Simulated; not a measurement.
# Heat capacity of Na from its phonons

Na (space group P6₃/mmc, No. 194), with a = 3.604 Å and c = 5.929 Å. The phonons behind the curve were computed with LDA from force constants that density-functional perturbation theory gave on 3 × 3 × 2 wavevectors (a plane-wave cutoff of 420 eV and 12 × 12 × 6 k-points), at the computed lattice constants.

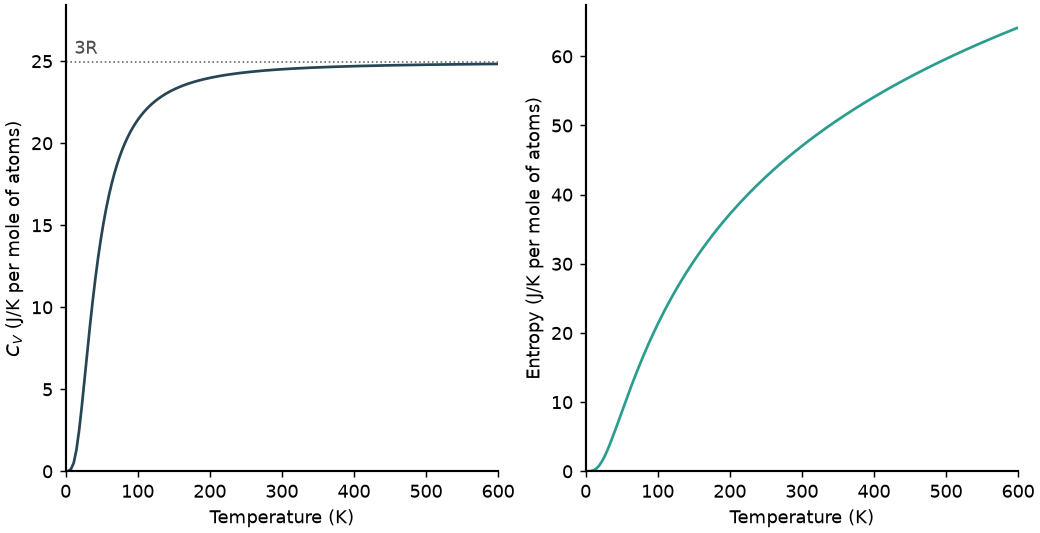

At 300 K the heat capacity is 24.5 J/K per mole of atoms, 98 % of the classical 3R = 24.9. Half of 3R is reached at 43 K and 90 % at 121 K. The highest phonon frequency is 140 cm⁻¹, which corresponds to 202 K: far below that temperature the stiffest modes are hardly excited. The vibrational entropy at 300 K is 47.0 J/K per mole of atoms. All of this is harmonic, at constant volume.

Na normally takes another structure (Im3̄m).

The underlying crystal structure is not the ambient form of Na, or its cell was measured under non-ambient conditions.

Measured cost: 35 s on 2 threads of AMD EPYC 9R45 (Zen 5), shared host (DFPT phonons, LDA, Na, 2 atoms, k-mesh 12×12×6, cutoff 420 eV, q-mesh 3×3×2).
